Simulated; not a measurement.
# Vibrational modes of SrCuO₂

SrCuO₂ in the orthorhombic space group Cmcm, a = 3.577 Å, b = 16.043 Å and c = 3.908 Å. The arrows show how the atoms move in two of the vibrations at the zone centre; half a period later all arrows turn round. Modes computed with PBEsol by linear response (a plane-wave cutoff of 420 eV and 12 × 12 × 12 k-points), at the computed lattice constants.

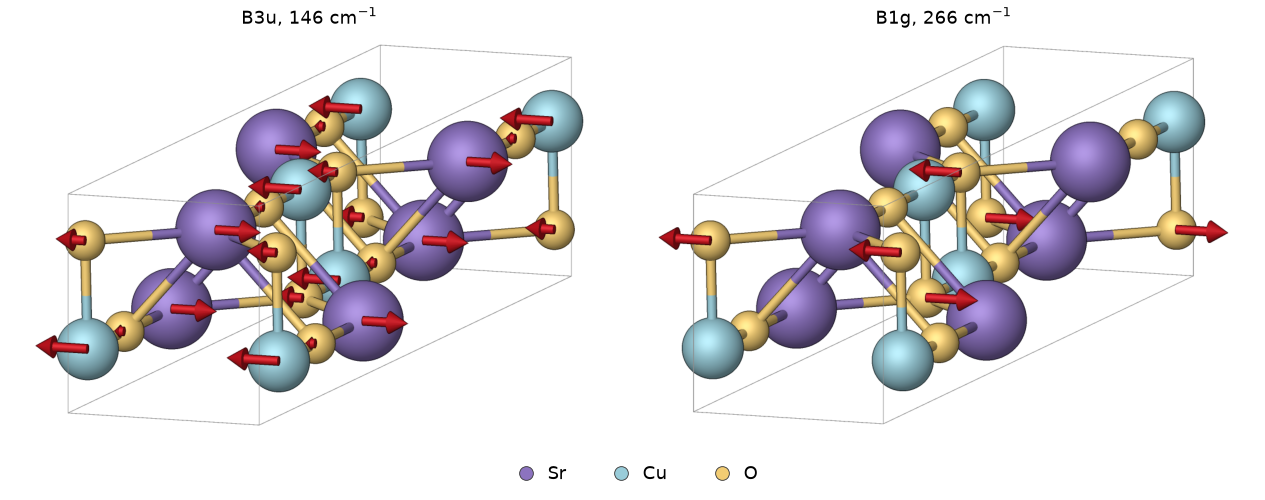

The B3u mode at 146 cm⁻¹: Sr has 49 % of the kinetic energy. The B1g mode at 266 cm⁻¹: O has 95 % of the kinetic energy.

Measured cost: 17 s on 1 × NVIDIA GB200 (shared by up to 2 runs) with 16 threads of Arm Neoverse V2, shared host (DFPT phonons, PBEsol, SrCuO2, 8 atoms, k-mesh 12×12×12, cutoff 420 eV).
